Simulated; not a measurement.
# Is Yb (Fm-3m) a stable metal?

The plan: relax Yb (Fm-3m), check its phonons, and, if the lattice is stable, compute its Eliashberg function and ρ(T).

Main program and level: unnamed code; DFT PBE, scalar-relativistic, plane waves, PAW.

### Step 1. Starting point

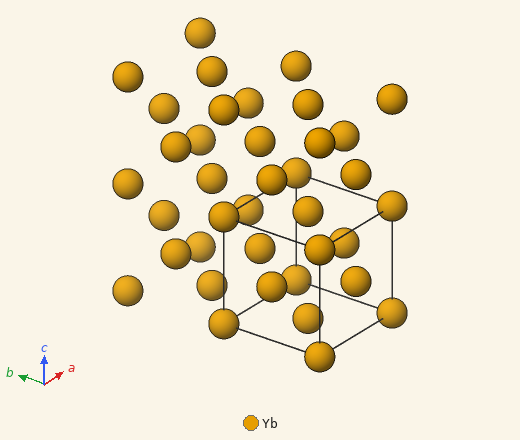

Start, viewed from a free direction; ytterbium orange. 1×2×2 cells are drawn. This picture shows the conventional cell, with its axes. Some periodic images of atoms are drawn too.

### Step 2. Relaxing cell and atoms

Lattice constant and positions set the bands and the force constants, so the cell is relaxed first.

input.yaml

```yaml
crystal:
  lattice:
    - [0.0, 2.7431, 2.7431]
    - [2.7431, 0.0, 2.7431]
    - [2.7431, 2.7431, 0.0]
  atoms:
    - { symbol: Yb, position: [0.0, 0.0, 0.0] }
kpoints:
  mp_grid: { grid: [8, 8, 8] }
hamiltonian:
  xc: pbe
scf:
  occupations: { method: gaussian, width: 0.01 }
output:
  forces: true
  stress: true
  eigenvalues: true
relax:
  adjacent_minimum: "off"
  f_tol: 0.005
  max_steps: 80
  cell: { stress_tol: 0.05 }
```

Run with:

```sh
dft run input.yaml --threads 4 --pin off --max-ram 10240MiB --backend cpu --events-out ev --progress --plain --runs-dir out
```

Numbers of over 12 decimals in the logs are rounded to 6 here.

Log:

```text
Engine: dft, aarch64-unknown-linux-gnu
Pseudopotentials: kind: paw
Pseudopotential: Yb, paw, valence charge 24, recommended cutoff 420 eV (normal), Yb.paw
Functional definition: PBE
  parameter kappa = 0.804
  parameter beta = 0.066725
  exchange = pbe_x(kappa = kappa, mu = beta*pi^2/3)
  correlation = pbe_c(beta = beta)
Crystal: 1 atoms, lattice volume = 41.281 Å³
Basis set: ecut = 420 eV, 869 PW (Γ), exchange–correlation on 54×54×54 points (8 copies of the dense FFT grid, shifted against one another)
Bands: 16, of which v1, the nominal top of the filled ones, is band 12 counted from 1 (11 counted from 0)
Symmetry: 48 space group operations
Space group: Fm-3m (ITA 225), of the structure as read, at distance tolerance 3.5e-5 Å
k-points: 29 of 512
Non-local potential: Yb, projectors of the file, l = 0: 3, l = 1: 2, l = 2: 2, l = 3: 3
PAW form: soft (Blöchl's): semilocal exchange-correlation on the pseudo side does not see the compensation charge
PAW one-centre angular grid: Yb, 590 points (default); XC on 64 Gauss nodes
Initial density: superposition of atomic densities (neutral atoms: chi_scale 0, normalization atom), corrected by the library's trained network
Initial wavefunctions: pseudopotential atomic-orbital guess
Functional: x = pbe(κ = 0.804, μ = 0.219515), c = pbe(β = 0.066725)
SCF iter   1: F=—  HF=-13795.004563 eV  |F-HF|=—  |Δ(HF+E_count)|=         —  Δρ=1.13e-2  dr2=4.54e-2  ethr=1.77e-3  ⟨swp⟩=5.2  Hψ=2425  notcnv=0
preconditioner: auto → none  [insulator: Δε(μ)=0.166 eV  Ē_g=9.712 eV  σ=0.010 eV  W_gap=0.75  n_scr=14 (ndim 8)  ℏωp=27.1 eV  f_vac=0.000  D(μ)=4.21/eV (n_scr^D=58)  ε∞_Penn≈8.8]
SCF iter   2: F=—  HF=-13794.990288 eV  |F-HF|=—  |Δ(HF+E_count)|=   1.43e-2  Δρ=2.89e-3  dr2=3.18e-3  ethr=1.89e-4  ⟨swp⟩=2.2  Hψ=1124  notcnv=0
SCF iter   3: F=—  HF=-13794.988389 eV  |F-HF|=—  |Δ(HF+E_count)|=   1.90e-3  Δρ=1.44e-3  dr2=7.66e-4  ethr=1.32e-5  ⟨swp⟩=3.3  Hψ=902  notcnv=0
SCF iter   4: F=—  HF=-13794.987799 eV  |F-HF|=—  |Δ(HF+E_count)|=   5.90e-4  Δρ=1.06e-4  dr2=4.69e-6  ethr=3.19e-6  ⟨swp⟩=2.1  Hψ=791  notcnv=0
SCF iter   5: F=—  HF=-13794.987793 eV  |F-HF|=—  |Δ(HF+E_count)|=   5.93e-6  Δρ=2.49e-5  dr2=3.54e-7  ethr=1.96e-8  ⟨swp⟩=2.8  Hψ=871  notcnv=0
SCF iter   6: F=-13794.987792 eV  HF=-13794.987792 eV  |F-HF|=2.72e-8  |Δ(HF+E_count)|=   4.59e-7  Δρ=1.06e-5  dr2=5.00e-8  ethr=4.17e-10  ⟨swp⟩=8.0  Hψ=2758  notcnv=0
SCF 1 converged in 6 iterations: F = -13794.987792 eV  dr2 = 5.00e-8
  greatest PAW one-centre occupation: 0.997 electrons in one spin orbital (limit 2), on the Yb atom at site 0 (counted from 0), in its partial waves of l = 0
relax step   1: F+E_penalty+E_count = -13794.98779232 eV  Δ(F+E_penalty+E_count) = +0.000e0 eV  max|allowed force component| = 0.000e0 eV/Å  Δτ_max = 0.0000 Å  P = -2.184 GPa  Ω = 41.281 Å³  (6 SCF iters, dr2 threshold 1.00e-7 eV, accepted)
Crystal: 1 atoms, lattice volume = 39.046 Å³
Basis set: ecut = 420 eV, 749 PW (Γ), exchange–correlation on 54×54×54 points (8 copies of the dense FFT grid, shifted against one another)
Initial density: handed on by an earlier stage of this run
Initial wavefunctions: those handed on with the density
iter 1 solved again at ethr=8.67e-5 eV; its pass at ethr=3.10e-3 eV (dr2=2.08e-2 eV) is discarded
SCF iter   1: F=—  HF=-13795.016497 eV  |F-HF|=—  |Δ(HF+E_count)|=         —  Δρ=8.45e-3  dr2=2.12e-2  ethr=8.67e-5  ⟨swp⟩=2.0  Hψ=3338  notcnv=0
preconditioner: auto → Kerker (q_TF=auto, 2.516 Å⁻¹)  [metal: Δε(μ)=0.010 eV  Ē_g=9.655 eV  σ=0.010 eV  W_gap=0.44  n_scr=14 (ndim 8)  ℏωp=27.9 eV  f_vac=0.000  D(μ)=3.83/eV (n_scr^D=58)]
SCF iter   2: F=—  HF=-13795.014657 eV  |F-HF|=—  |Δ(HF+E_count)|=   1.84e-3  Δρ=4.05e-3  dr2=4.85e-3  ethr=8.67e-5  ⟨swp⟩=1.9  Hψ=507  notcnv=0
preconditioner: auto → none  [insulator: Δε(μ)=0.013 eV  Ē_g=9.684 eV  σ=0.010 eV  W_gap=0.57  n_scr=14 (ndim 8)  ℏωp=27.9 eV  f_vac=0.000  D(μ)=3.28/eV (n_scr^D=50)  ε∞_Penn≈9.3]
SCF iter   3: F=—  HF=-13795.014409 eV  |F-HF|=—  |Δ(HF+E_count)|=   2.47e-4  Δρ=2.19e-4  dr2=1.66e-5  ethr=2.02e-5  ⟨swp⟩=2.9  Hψ=779  notcnv=0
SCF iter   4: F=—  HF=-13795.014419 eV  |F-HF|=—  |Δ(HF+E_count)|=   9.26e-6  Δρ=3.30e-5  dr2=2.44e-7  ethr=6.91e-8  ⟨swp⟩=2.8  Hψ=929  notcnv=0
SCF iter   5: F=—  HF=-13795.014419 eV  |F-HF|=—  |Δ(HF+E_count)|=   1.45e-7  Δρ=6.99e-6  dr2=1.53e-8  ethr=1.02e-9  ⟨swp⟩=2.3  Hψ=813  notcnv=0
SCF iter   6: F=-13795.014419 eV  HF=-13795.014419 eV  |F-HF|=1.65e-9  |Δ(HF+E_count)|=   6.96e-9  Δρ=1.99e-6  dr2=1.48e-9  ethr=6.38e-11  ⟨swp⟩=6.3  Hψ=2257  notcnv=0
SCF 2 converged in 6 iterations: F = -13795.014419 eV  dr2 = 1.48e-9
relax step   2: F+E_penalty+E_count = -13795.01441880 eV  Δ(F+E_penalty+E_count) = -2.663e-2 eV  max|allowed force component| = 0.000e0 eV/Å  Δτ_max = 0.0000 Å  P = -1.550 GPa  Ω = 39.046 Å³  energy of the carried Pulay correction = +7.197e-4 eV  (6 SCF iters, dr2 threshold 1.00e-7 eV, accepted)
Crystal: 1 atoms, lattice volume = 34.491 Å³
Basis set: ecut = 420 eV, 645 PW (Γ), exchange–correlation on 54×54×54 points (8 copies of the dense FFT grid, shifted against one another)
iter 1 solved again at ethr=1.07e-3 eV; its pass at ethr=3.10e-3 eV (dr2=2.58e-1 eV) is discarded
SCF iter   1: F=—  HF=-13795.052344 eV  |F-HF|=—  |Δ(HF+E_count)|=         —  Δρ=3.05e-2  dr2=2.51e-1  ethr=1.07e-3  ⟨swp⟩=1.3  Hψ=3444  notcnv=0
preconditioner: auto → none  [insulator: Δε(μ)=0.065 eV  Ē_g=9.783 eV  σ=0.010 eV  W_gap=0.50  n_scr=14 (ndim 8)  ℏωp=29.7 eV  f_vac=0.000  D(μ)=1.32/eV (n_scr^D=14)  ε∞_Penn≈10.2]
SCF iter   2: F=—  HF=-13795.037818 eV  |F-HF|=—  |Δ(HF+E_count)|=   1.45e-2  Δρ=1.52e-2  dr2=6.38e-2  ethr=1.05e-3  ⟨swp⟩=1.9  Hψ=542  notcnv=0
SCF iter   3: F=—  HF=-13795.032314 eV  |F-HF|=—  |Δ(HF+E_count)|=   5.50e-3  Δρ=2.88e-3  dr2=2.77e-3  ethr=2.66e-4  ⟨swp⟩=2.1  Hψ=794  notcnv=0
SCF iter   4: F=—  HF=-13795.031846 eV  |F-HF|=—  |Δ(HF+E_count)|=   4.67e-4  Δρ=1.78e-3  dr2=1.08e-3  ethr=1.15e-5  ⟨swp⟩=3.7  Hψ=1106  notcnv=0
SCF iter   5: F=—  HF=-13795.031792 eV  |F-HF|=—  |Δ(HF+E_count)|=   5.48e-5  Δρ=2.67e-4  dr2=2.16e-5  ethr=4.48e-6  ⟨swp⟩=3.0  Hψ=878  notcnv=0
SCF iter   6: F=—  HF=-13795.031783 eV  |F-HF|=—  |Δ(HF+E_count)|=   9.01e-6  Δρ=2.47e-4  dr2=1.77e-5  ethr=9.02e-8  ⟨swp⟩=2.1  Hψ=820  notcnv=0
SCF iter   7: F=—  HF=-13795.031779 eV  |F-HF|=—  |Δ(HF+E_count)|=   3.86e-6  Δρ=7.63e-5  dr2=1.66e-6  ethr=7.39e-8  ⟨swp⟩=2.1  Hψ=687  notcnv=0
SCF iter   8: F=-13795.031779 eV  HF=-13795.031779 eV  |F-HF|=1.16e-8  |Δ(HF+E_count)|=   1.13e-7  Δρ=5.68e-6  dr2=1.04e-8  ethr=4.17e-10  ⟨swp⟩=6.0  Hψ=2752  notcnv=0
SCF 3 converged in 8 iterations: F = -13795.031779 eV  dr2 = 1.04e-8
relax step   3: F+E_penalty+E_count = -13795.03177859 eV  Δ(F+E_penalty+E_count) = -1.736e-2 eV  max|allowed force component| = 0.000e0 eV/Å  Δτ_max = 0.0000 Å  P = +0.694 GPa  Ω = 34.491 Å³  energy of the carried Pulay correction = +2.422e-3 eV  (8 SCF iters, dr2 threshold 1.00e-7 eV, accepted)
[...]
relax step   4: F+E_penalty+E_count = -13795.03369507 eV  Δ(F+E_penalty+E_count) = -1.916e-3 eV  max|allowed force component| = 0.000e0 eV/Å  Δτ_max = 0.0000 Å  P = -0.023 GPa  Ω = 35.662 Å³  energy of the carried Pulay correction = +1.950e-3 eV  (6 SCF iters, dr2 threshold 1.00e-7 eV, accepted)
[...]
relax step   5: F+E_penalty+E_count = -13795.03257644 eV  Δ(F+E_penalty+E_count) = +1.119e-3 eV  max|allowed force component| = 0.000e0 eV/Å  Δτ_max = 0.0000 Å  P = -0.069 GPa  Ω = 35.662 Å³  stress off target by 6.94e-2 GPa  SCF on the basis re-selected at this cell (its energy is not comparable with the rows above)  (6 SCF iters)
[...]
relax step   6: F+E_penalty+E_count = -13795.03263583 eV  Δ(F+E_penalty+E_count) = -5.939e-5 eV  max|allowed force component| = 0.000e0 eV/Å  Δτ_max = 0.0000 Å  P = -0.005 GPa  Ω = 35.550 Å³  energy of the carried Pulay correction = +3.313e-5 eV  (6 SCF iters, dr2 threshold 1.21e-8 eV, accepted)
iter 1 solved again at ethr=1.20e-7 eV; its pass at ethr=3.10e-3 eV (dr2=2.88e-5 eV) is discarded
SCF iter   1: F=—  HF=-13795.032605 eV  |F-HF|=—  |Δ(HF+E_count)|=         —  Δρ=4.21e-6  dr2=1.48e-9  ethr=1.20e-7  ⟨swp⟩=4.3  Hψ=3981  notcnv=0
eigensolver tolerance schedule: the retry pair's looser diagonalisation over-reported the residual by 19490.51 of it (diagonalisation noise at 3.08 of the residual, at the tolerance the schedule requests for it); recorded, not acted on — ethr = c·dr2/N_el stays at c = 1.0e-1
preconditioner: auto → none  [insulator: Δε(μ)=0.073 eV  Ē_g=9.863 eV  σ=0.010 eV  W_gap=1.00  n_scr=14 (ndim 8)  ℏωp=29.2 eV  f_vac=0.000  D(μ)=0.00/eV (n_scr^D=0)  ε∞_Penn≈9.8]
SCF iter   2: F=—  HF=-13795.032606 eV  |F-HF|=—  |Δ(HF+E_count)|=   2.90e-7  Δρ=3.63e-6  dr2=2.64e-9  ethr=6.16e-12  ⟨swp⟩=4.0  Hψ=1377  notcnv=0
SCF iter   3: F=—  HF=-13795.032606 eV  |F-HF|=—  |Δ(HF+E_count)|=  2.98e-10  Δρ=1.53e-6  dr2=4.00e-10  ethr=6.16e-12  ⟨swp⟩=2.0  Hψ=668  notcnv=0
SCF iter   4: F=—  HF=-13795.032606 eV  |F-HF|=—  |Δ(HF+E_count)|=  1.27e-10  Δρ=4.67e-7  dr2=4.99e-11  ethr=1.67e-12  ⟨swp⟩=2.1  Hψ=700  notcnv=0
SCF iter   5: F=—  HF=-13795.032606 eV  |F-HF|=—  |Δ(HF+E_count)|=  2.00e-11  Δρ=2.05e-7  dr2=9.56e-12  ethr=1.00e-12  ⟨swp⟩=1.1  Hψ=492  notcnv=0
SCF iter   6: F=-13795.032606 eV  HF=-13795.032606 eV  |F-HF|=1.27e-11  |Δ(HF+E_count)|=  3.64e-12  Δρ=9.21e-8  dr2=1.97e-12  ethr=1.00e-12  ⟨swp⟩=6.0  Hψ=2110  notcnv=0
SCF 7 converged in 6 iterations: F = -13795.032606 eV  dr2 = 1.97e-12
relax step   7: F+E_penalty+E_count = -13795.03260577 eV  Δ(F+E_penalty+E_count) = +3.006e-5 eV  max|allowed force component| = 0.000e0 eV/Å  Δτ_max = 0.0000 Å  P = -0.006 GPa  Ω = 35.550 Å³  stress off target by 6.19e-3 GPa  SCF on the basis re-selected at this cell (its energy is not comparable with the rows above)  (6 SCF iters)
basis re-selected at this cell: Δ(F+E_penalty+E_count) = +3.006e-5 eV, ΔP = -0.001 GPa vs the last step (what re-selecting the basis moved, of the pressure what is left beyond the Pulay correction that the steps carried, after the strain that the cell walked since its last selection, with what the two solves' SCF thresholds leave and, on support functions, any second-order correction that the steps lacked; it is no measure of the basis error at this ecutwfc). This SCF's stress stands 6.19e-3 GPa from its target on what of the cell is left free (relax.cell.stress_tol is 5.00e-2 GPa) and its largest allowed force component is 0.00e0 eV/Å (relax.f_tol is 5.00e-3 eV/Å): [rest of the remark cut]
SCF converged after 6 iterations
Free energy (F): -13795.032606 eV
Harris-Foulkes:  -13795.032606 eV  (|F-HF|=1.27e-11)
Internal energy: -13795.032606 eV  (E = F + TS)
E sigma→0 (E₀):  -13795.032606 eV
Fermi energy:    10.841770 eV
--- Per-component energies (eV) ---
  E_band       = 3.480860
  E_kinetic    = 353.779252
  E_local      = -6265.186939  (includes V_loc(G=0)·N_el)
  E_nonlocal   = 551.242533
  E_hartree    = 2725.391788
  E_xc         = -162.830260
  E_vxc        = -202.706924  (∫ρ·V_xc dr)
  E_paw        = -7354.613240  (= ΣΔE_a)
  E_vpaw       = 115.569496  (= ΣTr[D̂ρ^β])
  E_aug_tail   = 0.000003  (compensation charges beyond the density's cutoff)
  E_ewald      = -3642.815742
  E_smearing   = -0.000000  (= −TS)
  E_closure    = 0.000000  (closes the sum)
  Σ components = -13795.032606   (vs F -13795.032606, Δ=0.00e0)
--- Forces (eV/Å), atoms counted from 1 ---
  atom   1  Yb    -0.00000000    -0.00000000    -0.00000000
  max |Σ_I F_I| component: 4.93e-32 eV/Å
--- Stress (GPa, compression-positive) ---
       -0.006195       0.000000      -0.000000
        0.000000      -0.006195      -0.000000
       -0.000000      -0.000000      -0.006195
  P = ⅓ Tr σ = -0.0062 GPa (-0.062 kbar)
--- Band table (eV; the first three rows and the last of 29) ---
  k-point 0: bands = [... 8 lower, 10.4257, 10.5211, 10.5211, 10.5211, 13.6807, 13.6807, 13.6807, 15.8407]
  k-point 1: bands = [... 8 lower, 10.4343, 10.5014, 10.5014, 10.5216, 13.2229, 13.8490, 13.8490, 15.6508]
  k-point 2: bands = [... 8 lower, 10.4469, 10.4733, 10.4733, 10.5229, 12.3444, 13.9219, 13.9219, 15.7895]
  k-point 28: bands = [... 8 lower, 10.4468, 10.4468, 10.4801, 10.8046, 11.6023, 11.6023, 13.6768, 17.9016]
--- Relaxed structure (5 steps of the walk, 5 accepted, 2 SCFs on fresh bases) ---
  F+E_penalty+E_count = -13795.03260577 eV   max|allowed force component| = 0.000e0 eV/Å   (the final SCF, on the basis selected at the relaxed cell)
  cell:  # Å, volume = 35.5500 Å³
    - [0, 2.609777, 2.609777]
    - [2.609777, 0, 2.609777]
    - [2.609777, 2.609777, 0]
  atoms:
    - { symbol: Yb, position: [0.0, 0.0, 0.0] }
```

Wall time 2.7 s (4 threads of Arm Neoverse V2, shared host); peak memory 0.32 GiB; 8.8 s of CPU time.

The steps of the relaxation:

| step | energy less that of the first step (eV) | largest force component (eV/Å) | pressure (GPa) | volume (Å³) |
| --- | --- | --- | --- | --- |
| 1 | 0.0000 | 0.0000 | -2.18 | 41.28 |
| 2 | -0.0266 | 0.0000 | -1.55 | 39.05 |
| 3 | -0.0440 | 0.0000 | 0.69 | 34.49 |
| 4 | -0.0459 | 0.0000 | -0.02 | 35.66 |
| 5* | -0.0448 | 0.0000 | -0.07 | 35.66 |
| 6 | -0.0448 | 0.0000 | -0.01 | 35.55 |
| 7* | -0.0448 | 0.0000 | -0.01 | 35.55 |

Relaxation steps marked * repeat the geometry before them on a plane-wave basis chosen anew for their cell, so energy and pressure can jump there.

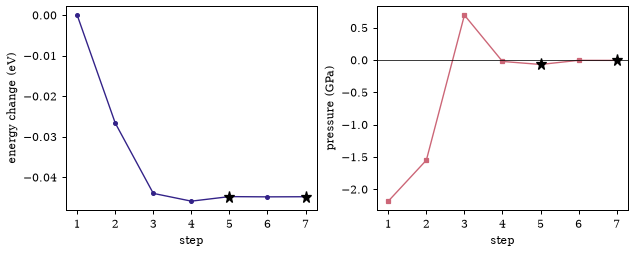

Energy and pressure along the relaxation. Stars mark steps on a basis chosen anew.

```
conventional cell, symmetrised  before  after   change
                         a (Å)   5.486  5.220   -4.9 %
                         b (Å)   5.486  5.220   -4.9 %
                         c (Å)   5.486  5.220   -4.9 %
              volume (Å³/atom)   41.28  35.55  -13.9 %
```

The relaxed structure:

```xyz
1
Lattice="0.0000 2.6098 2.6098 2.6098 0.0000 2.6098 2.6098 2.6098 0.0000" Properties=species:S:1:pos:R:3 pbc="T T T"
Yb    0.0000    0.0000    0.0000
```

This step gave:

- gap by band count: 0.07346 eV
- pressure: -0.006195 GPa
- volume per atom: 35.55 Å³
- metallic on mesh: no
- gap on the k-mesh: 0.07346 eV
- direct gap on mesh: 0.2621 eV
- VBM k: 0.25, -0.5, -0.25
- CBM k: 0, -0.5, -0.5

The largest force is now zero by symmetry and the largest stress component 0.0062 GPa.

### Step 3. Relaxation

The relaxation is repeated from the new cell as a check.

input.yaml, the sections that differ from step 2:

```yaml
crystal:
  lattice:
    - [0.0, 2.6097767791, 2.6097767791]
    - [2.6097767791, 0.0, 2.6097767791]
    - [2.6097767791, 2.6097767791, 0.0]
  atoms:
    - { symbol: Yb, position: [0.0, 0.0, 0.0] }
output:
  forces: true
  stress: true
  eigenvalues: true
  write_density: true
  write_potential: true
  elf: true
  volumetric_format: npy
# kpoints, hamiltonian, scf, relax: as in step 2
```

Log:

```text
[the first part of the log is left out]
  E_local      = -6265.186764  (includes V_loc(G=0)·N_el)
  E_nonlocal   = 551.242538
  E_hartree    = 2725.391639
  E_xc         = -162.830265
  E_vxc        = -202.706930  (∫ρ·V_xc dr)
  E_paw        = -7354.613275  (= ΣΔE_a)
  E_vpaw       = 115.569514  (= ΣTr[D̂ρ^β])
  E_aug_tail   = 0.000003  (compensation charges beyond the density's cutoff)
  E_ewald      = -3642.815742
  E_smearing   = -0.000000  (= −TS)
  E_closure    = -0.000000  (closes the sum)
  Σ components = -13795.032606   (vs F -13795.032606, Δ=0.00e0)
[...]
--- Stress (GPa, compression-positive) ---
       -0.006202       0.000000      -0.000000
        0.000000      -0.006202      -0.000000
       -0.000000       0.000000      -0.006202
  P = ⅓ Tr σ = -0.0062 GPa (-0.062 kbar)
--- Band table (eV; the first three rows and the last of 29) ---
[...]
--- Relaxed structure (1 steps of the walk, 1 accepted, 1 SCFs on fresh bases) ---
[...]
cell:  # Å, volume = 35.5500 Å³
    - [0.0, 2.6097767791, 2.6097767791]
    - [2.6097767791, 0.0, 2.6097767791]
    - [2.6097767791, 2.6097767791, 0.0]
  atoms:
    - { symbol: Yb, position: [0.0, 0.0, 0.0] }
```

The job ended after 0.89 s (4 threads; peak memory 0.31 GiB; 2.8 s of CPU time).

Little changed from the start: no atom moved by 0.005 Å and no cell edge by 0.1 %.

Numbers from this step:

```yaml
pressure: -0.006202 GPa
```

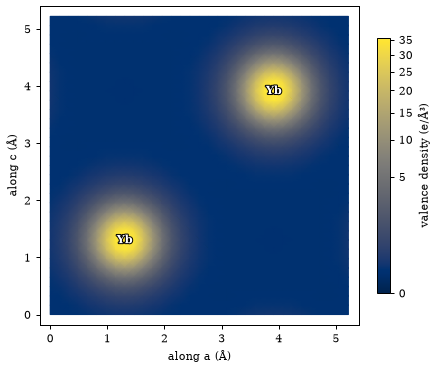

Valence density in the ac plane of the conventional cell at fractional y = 0.000, with atoms of Yb within 0.2 Å of it. It is the smooth field of the valence electrons, not physical close to the nuclei. The map starts off the cell's origin, so that atoms lie inside it. The colour scale is stretched toward low values.

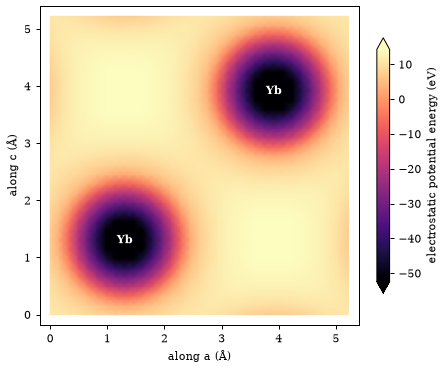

Electrostatic potential energy in the ac plane of the conventional cell at fractional y = 0.000, with atoms of Yb within 0.2 Å of it. With pseudopotentials it is smooth inside the atoms' cores, unlike the true potential. The map starts off the cell's origin, so that atoms lie inside it.

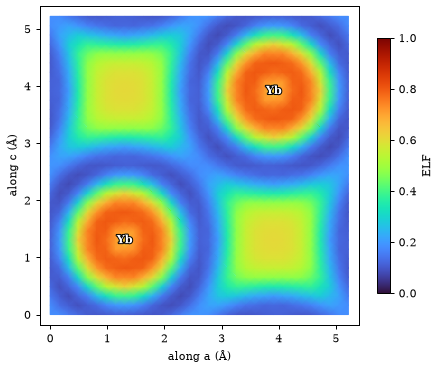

ELF in the ac plane of the conventional cell at fractional y = 0.000, with atoms of Yb within 0.2 Å of it. It is the smooth field of the valence electrons, not physical close to the nuclei. The map starts off the cell's origin, so that atoms lie inside it.

The largest force is now zero by symmetry and the largest stress component 0.0062 GPa, small enough for phonons.

(Part 1 of 3 ends here.)

[Logs are printed without paths, hosts, clocks, repeated set-up lines and the standing remarks that a program may print on its own settings, such as how far it seeks lower states.]

[Hosts, paths, dates, database ids (printed as entryN), source tags and the programs' standing remarks are cut or masked in the printed files.]
